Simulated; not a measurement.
Run report: TaNHF3, single-point calculation

TaNHF3, SMILES [NH]=[Ta]([F])([F])[F], computed with RKS r2SCANh-D4/def2-TZVPP.

The geometry comes from this level: PBE0-D4/def2-TZVP.

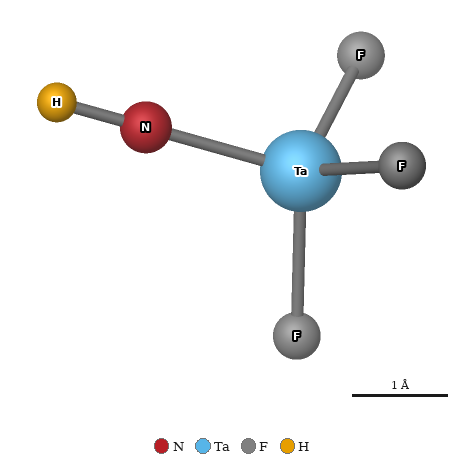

The structure (ball-and-stick view, seen at a tilt). Sticks mark near contacts.

**Input**
```yaml
crystal:
  periodic: [false, false, false]
  atoms:
    - {symbol: N, position_ang: [-0.785591, 0.677481, 0.752008]}
    - {symbol: Ta, position_ang: [0.286063, -0.253220, -0.274967]}
    - {symbol: F, position_ang: [1.488828, -1.187016, 0.818580]}
    - {symbol: F, position_ang: [-0.750520, -1.446747, -1.282643]}
    - {symbol: F, position_ang: [1.203843, 0.932784, -1.399881]}
    - {symbol: H, position_ang: [-1.400521, 1.212718, 1.340702]}
basis:
  gaussian: {orbitals: def2-TZVPP}
hamiltonian: {xc: {name: r2SCANh}, dispersion: d4}
output: {orbitals: {seedname: orbitals}}
```

Machine: 4 CPU threads, shared host.

**What the program printed**
```
Functional definition: r2SCANh
  name "r2SCANh"
  cite "Bursch, Neugebauer, Ehlert & Grimme, J. Chem. Phys. 156, 134105 (2022) doi:10.1063/5.0086040"
  cite "Furness, Kaplan, Ning, Perdew & Sun, J. Phys. Chem. Lett. 11, 8208 (2020) doi:10.1021/acs.jpclett.0c02405"
  cite "Furness, Kaplan, Ning, Perdew & Sun, J. Phys. Chem. Lett. 11, 9248 (2020) doi:10.1021/acs.jpclett.0c03077"
  parent r2scan
  parameter a = 0.1
  parameter k0 = 0.174
  parameter k1 = 0.065
  parameter a1 = 4.9479
  exchange = (1 - a)*r2scan_x(k0 = k0, k1 = k1, a1 = a1) + a*exact_x
  correlation = r2scan_c
1019 factors; their error is unknown
mean field evaluation 1: about -11199.3781 eV, gradient 9.7e1 eV
mean field evaluation 2: about -11073.6498 eV, gradient 2.5e2 eV
mean field evaluation 4: about -11214.1953 eV, gradient 2.6e1 eV
mean field evaluation 8: about -11215.5693 eV, gradient 6.5e-2 eV
mean field evaluation 16: about -11215.5820 eV, gradient 6.7e-5 eV
mean field -11215.58198075 eV, -412.1650355980 hartree, gradient 6.7e-5 eV, S^2 0.000000; 0 other end points of the search recorded, 0 dependent functions left out
reference -11215.58199222 eV, -412.1650360195 hartree; 24, 24 occupied and 170, 170 virtual orbitals, 1019 factors
Total energy: -11215.60998689 eV, -412.1660648046 hartree
```

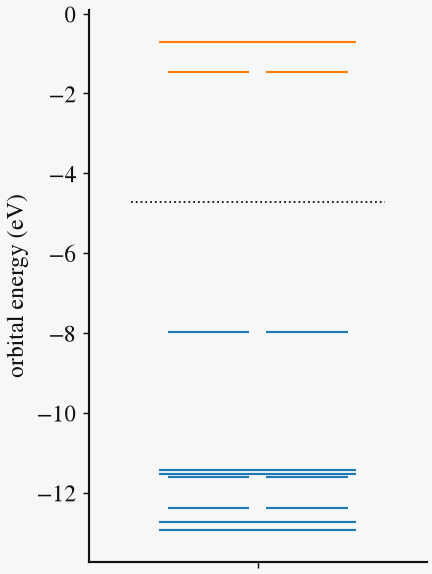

Orbital energies near the frontier; the dotted line parts filled from empty levels, and levels within 0.02 eV of each other stand side by side. Highest filled −7.97 eV, lowest empty −1.45 eV, 6.52 eV apart.

**Results in brief**

| quantity | value |
| --- | --- |
| outcome | converged |
| total energy | −11215.6100 eV |
| mean-field energy | −11215.5820 eV |
| dispersion energy | −0.0280 eV |
| SCF solution under orbital rotations | stable |
| HOMO | −7.97 eV |
| LUMO | −1.45 eV |
| wall time | 2.6 s (CPU time 8.7 s) |
| peak memory | 0.44 GiB |
